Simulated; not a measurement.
**Single-point calculation, with input and output: Ag3Au**

- system: Ag3Au (4 atoms in the cell)
- method: DFT PBEsol, scalar-relativistic, plane waves, PAW, no spin polarisation

The structure derives from a Materials Project entry. Figures and captions count atoms from 1; the log counts them from 0 in places.

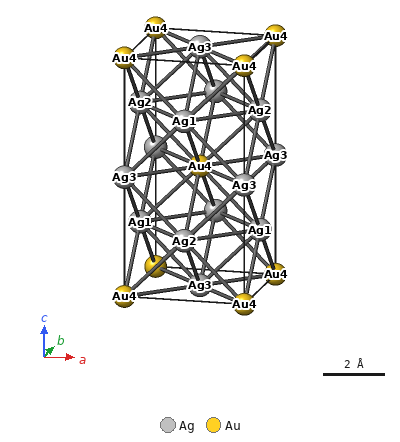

*The input geometry (ball-and-stick view of the cell 2 times as large as that of the calculation, set on its symmetry axes, seen slightly off an axis; atoms are numbered from 1 in the order of the input).*

Near neighbours in the crystal (not all of them lie inside the picture): Ag has 8 Ag at 2.91 Å and 4 Au at 2.91 Å; Au has 12 Ag at 2.91 Å.

**Input**
```yaml
crystal:
  lattice:
    - [4.119002, 0.0, 0.0]
    - [0.0, 4.119002, 0.0]
    - [-2.059501, -2.059501, 4.09760052]
  atoms:
    - { symbol: Ag, position: [0.25, 0.75, 0.5] }
    - { symbol: Ag, position: [0.75, 0.25, 0.5] }
    - { symbol: Ag, position: [0.5, 0.5, 0.0] }
    - { symbol: Au, position: [0.0, 0.0, 0.0] }
basis:
  ecutwfc: 420
  fft_grid_basis: typed
kpoints:
  mp_grid: { grid: [10, 10, 10] }
hamiltonian:
  xc: pbesol
  pseudopotentials: { kind: paw }
scf:
  occupations: { method: gaussian, width: 0.05 }
output:
  forces: true
  stress: true
  eigenvalues: true
  bader: true
  write_density: true
  volumetric_format: npy
```

Run on 1 thread of Arm Neoverse N1, 98 GiB of memory available, shared host.

Command:
```bash
dft run input.yaml --threads 1 --pin off --max-ram 2560MiB --backend cpu --events-out ev --progress --plain --runs-dir out
```

**The program's output**
```
Engine: dft, aarch64-unknown-linux-gnu
Pseudopotentials: kind: paw
Pseudopotential: Ag, paw, valence charge 19, recommended cutoff 420 eV (normal), Ag.paw
Pseudopotential: Au, paw, valence charge 19, recommended cutoff 420 eV (normal), Au.paw
Functional definition: PBEsol
  exchange = pbesol_x
  correlation = pbesol_c
Crystal: 4 atoms, lattice volume = 69.521 Å³
Basis set: ecut = 420 eV, 1361 PW (Γ), exchange–correlation on 60×60×72 points (8 copies of the dense FFT grid, shifted against one another)
Bands: 46, of which v1, the nominal top of the filled ones, is band 38 counted from 1 (37 counted from 0)
Symmetry: 16 space group operations
Space group: I4/mmm (ITA 139), of the structure as read, at distance tolerance 4.1e-5 Å
k-points: 102 of 1000
Non-local potential: Ag, projectors of the file, l = 0: 3, l = 1: 2, l = 2: 2, l = 3: 1
Non-local potential: Au, projectors of the file, l = 0: 3, l = 1: 2, l = 2: 2, l = 3: 1
PAW form: soft (Blöchl's): semilocal exchange-correlation on the pseudo side does not see the compensation charge
PAW frozen core: Ag, regenerated for the run's functional, and the local potential with it (the file was generated under x = pbe(κ = 0.804, μ = 0.2195149727645171), c = pbe(β = 0.06672455060314922))
PAW frozen core: Au, regenerated for the run's functional, and the local potential with it (the file was generated under x = pbe(κ = 0.804, μ = 0.2195149727645171), c = pbe(β = 0.06672455060314922))
PAW one-centre angular grid: Ag, 590 points (default); XC on 64 Gauss nodes
PAW one-centre angular grid: Au, 590 points (default); XC on 64 Gauss nodes
Initial density: superposition of atomic densities (neutral atoms: chi_scale 0, normalization atom), corrected by the library's trained network
Initial wavefunctions: pseudopotential atomic-orbital guess
Functional: x = pbesol(κ = 0.804, μ = 0.12345679012345678), c = pbesol(β = 0.046)
SCF iter   1: F=—  HF=-35573.987014 eV  |F-HF|=—  |Δ(HF+E_count)|=         —  Δρ=9.59e-3  dr2=6.10e-2  ethr=1.77e-3  ⟨swp⟩=5.8  Hψ=15322  notcnv=0  defer=49
preconditioner: auto → Kerker (q_TF=auto, 2.769 Å⁻¹)  [metal: Δε(μ)=0.016 eV  Ē_g=10.744 eV  σ=0.050 eV  W_gap=0.17  n_scr=30 (ndim 8)  ℏωp=29.5 eV  f_vac=0.000  D(μ)=1.27/eV (n_scr^D=10)]
SCF iter   2: F=—  HF=-35573.972382 eV  |F-HF|=—  |Δ(HF+E_count)|=   1.46e-2  Δρ=2.62e-3  dr2=4.43e-3  ethr=8.02e-5  ⟨swp⟩=2.2  Hψ=7903  notcnv=0  defer=264
SCF iter   3: F=—  HF=-35573.971204 eV  |F-HF|=—  |Δ(HF+E_count)|=   1.18e-3  Δρ=1.05e-3  dr2=4.37e-4  ethr=5.83e-6  ⟨swp⟩=2.0  Hψ=5674  notcnv=0  defer=264
SCF iter   4: F=—  HF=-35573.971139 eV  |F-HF|=—  |Δ(HF+E_count)|=   6.53e-5  Δρ=1.82e-4  dr2=1.34e-5  ethr=5.75e-7  ⟨swp⟩=2.9  Hψ=8862  notcnv=0  defer=264
SCF iter   5: F=—  HF=-35573.971134 eV  |F-HF|=—  |Δ(HF+E_count)|=   4.86e-6  Δρ=5.23e-5  dr2=1.20e-6  ethr=1.76e-8  ⟨swp⟩=2.9  Hψ=8222  notcnv=0  defer=264
SCF iter   6: F=—  HF=-35573.971134 eV  |F-HF|=—  |Δ(HF+E_count)|=   2.50e-7  Δρ=1.78e-5  dr2=2.13e-7  ethr=1.57e-9  ⟨swp⟩=2.5  Hψ=7995  notcnv=0  defer=264
SCF iter   7: F=-35573.971134 eV  HF=-35573.971134 eV  |F-HF|=2.44e-8  |Δ(HF+E_count)|=   2.00e-8  Δρ=7.82e-6  dr2=3.59e-8  ethr=1.32e-10  ⟨swp⟩=8.4  Hψ=18722  notcnv=0
SCF 1 converged in 7 iterations: F = -35573.971134 eV  dr2 = 3.59e-8
  greatest PAW one-centre occupation: 1.001 electrons in one spin orbital (limit 2), on the Au atom at site 3 (counted from 0), in its partial waves of l = 0
SCF converged after 7 iterations
Free energy (F): -35573.971134 eV
Harris-Foulkes:  -35573.971134 eV  (|F-HF|=2.44e-8)
Internal energy: -35573.969697 eV  (E = F + TS)
E sigma→0 (E₀):  -35573.970415 eV
Entropy (-TS):   -0.001437 eV (-0.359 meV/atom)
Fermi energy:    17.477168 eV
--- Per-component energies (eV) ---
  E_band       = -950.377020
  E_kinetic    = 2184.668279
  E_local      = -8406.637786  (includes V_loc(G=0)·N_el)
  E_nonlocal   = 325.306078
  E_hartree    = 3760.047889
  E_xc         = -776.765642
  E_vxc        = -976.543295  (∫ρ·V_xc dr)
  E_paw        = -21069.365431  (= ΣΔE_a)
  E_vpaw       = -1597.274330  (= ΣTr[D̂ρ^β])
  E_aug_tail   = 0.002386  (compensation charges beyond the density's cutoff)
  E_ewald      = -11592.503166
  E_core_change = 1.277696  (= ΣΔE_core)
  E_smearing   = -0.001437  (= −TS)
  E_closure    = 0.000000  (closes the sum)
  Σ components = -35573.971134   (vs F -35573.971134, Δ=0.00e0)
--- Forces (eV/Å), atoms counted from 1 ---
  atom   1  Ag     0.00000000     0.00000000    -0.00000000
  atom   2  Ag     0.00000000     0.00000000     0.00000000
  atom   3  Ag     0.00000000     0.00000000     0.00000000
  atom   4  Au    -0.00000000     0.00000000     0.00000000
  max |Σ_I F_I| component: 2.08e-17 eV/Å
--- Stress (GPa, compression-positive) ---
       -4.568370       0.000000       0.000000
        0.000000      -4.568370       0.000000
        0.000000       0.000000      -4.668672
  P = ⅓ Tr σ = -4.6018 GPa (-46.018 kbar)
--- Band table (eV; the first three rows and the last of 102) ---
  k-point 0: bands = ["-87.8847", "-74.2627", "-74.2466", "-74.2415", "-39.2813", "-39.2741", "-39.2741", "-37.8121", "-37.7877", "-37.7877", "-37.7653", "-37.7653", "-37.7403", "-37.7075", "-37.7060", "-37.7060", "9.2543", "11.1176", "11.2878", "11.9113", "11.9547", "12.5411", "12.5411", "12.5773", "12.5773", "12.8674", "12.8674", "12.8933", "13.8545", "13.8644", "13.9460", "14.2790", "14.8291", "14.8709", "15.1094", "15.1094", "15.3593", "18.9994", "22.7123", "23.2179", "23.2179", "23.7166", "23.7166", "24.1784", "24.6249", "25.4650"]
  k-point 1: bands = ["-87.8847", "-74.2624", "-74.2470", "-74.2415", "-39.2811", "-39.2741", "-39.2741", "-37.8097", "-37.7906", "-37.7906", "-37.7617", "-37.7617", "-37.7402", "-37.7102", "-37.7067", "-37.7067", "9.3589", "11.1604", "11.3225", "11.8048", "11.8468", "12.1091", "12.1091", "12.8488", "12.8932", "12.8932", "13.1065", "13.1065", "13.8592", "13.9351", "14.0010", "14.3372", "14.8290", "14.8553", "15.0369", "15.0369", "15.3582", "18.3016", "22.2193", "22.2193", "22.9833", "24.2139", "24.7161", "24.7161", "25.2066", "25.6473"]
  k-point 2: bands = ["-87.8847", "-74.2614", "-74.2479", "-74.2415", "-39.2806", "-39.2743", "-39.2743", "-37.8029", "-37.7961", "-37.7961", "-37.7542", "-37.7542", "-37.7400", "-37.7179", "-37.7086", "-37.7086", "9.6640", "11.2789", "11.4245", "11.5687", "11.6058", "11.7518", "11.7518", "12.7211", "13.0152", "13.0152", "13.6934", "13.6934", "13.7901", "13.9990", "14.2199", "14.5209", "14.8168", "14.8287", "14.8419", "14.8419", "15.3556", "16.9501", "21.0646", "21.0646", "23.2072", "24.3013", "25.8668", "25.8668", "26.0925", "26.6732"]
  k-point 101: bands = ["-87.8847", "-74.2577", "-74.2465", "-74.2465", "-39.2806", "-39.2760", "-39.2755", "-37.8275", "-37.7934", "-37.7851", "-37.7761", "-37.7363", "-37.7256", "-37.7162", "-37.7100", "-37.7100", "11.1098", "11.3700", "11.5345", "11.6342", "12.7066", "12.7258", "12.7735", "12.8101", "12.9813", "12.9883", "13.1585", "13.2213", "13.6080", "13.6194", "14.0906", "14.2335", "14.3104", "14.5566", "14.7279", "14.7381", "16.7031", "16.9102", "16.9336", "17.3557", "21.6325", "22.5517", "23.3243", "23.7688", "30.3802", "30.4616"]
--- Bader charges: 4 sites ---
  site symbol  charge [e]  shift [e]
     0     Ag      0.1006     0.0000
     1     Ag      0.1006     0.0000
     2     Ag      0.1034     0.0000
     3     Au     -0.3047     0.0000
  estimated error of the sums over rays = 3.0e-4 e
```

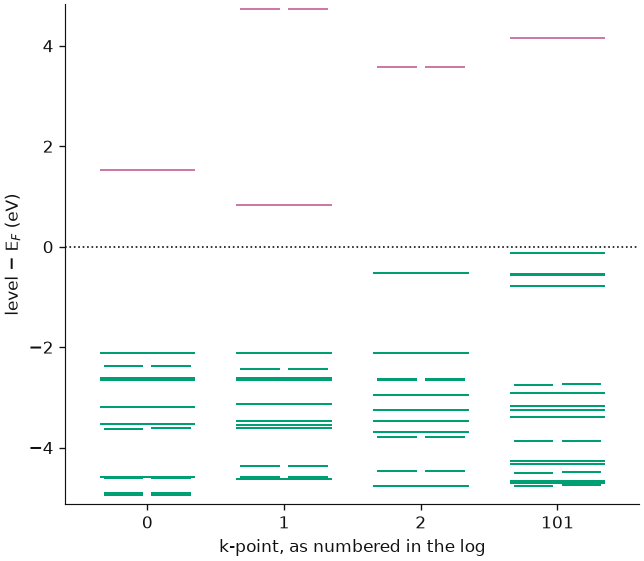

*Kohn–Sham levels near the Fermi level (dotted) at the few k-points that the log prints; levels within 0.02 eV of each other stand side by side.*

The system is metallic on the full mesh.

**Key numbers**

```json
{"quantity": "outcome", "value": "converged"}
{"quantity": "space group (tolerance 0.01 Å)", "value": "I4/mmm (139)"}
{"quantity": "electrons treated", "value": "76"}
{"quantity": "free energy", "value": "−35573.9711 eV"}
{"quantity": "Fermi energy", "value": "17.477 eV"}
{"quantity": "gap on the k-point mesh", "value": "none (metallic)"}
{"quantity": "pressure", "value": "−4.60 GPa"}
{"quantity": "largest force (length of the vector)", "value": "under 0.001 eV/Å"}
{"quantity": "wall time", "value": "57 s"}
{"quantity": "peak memory", "value": "0.47 GiB"}
```

Spin–orbit coupling is left out, which matters for Au.
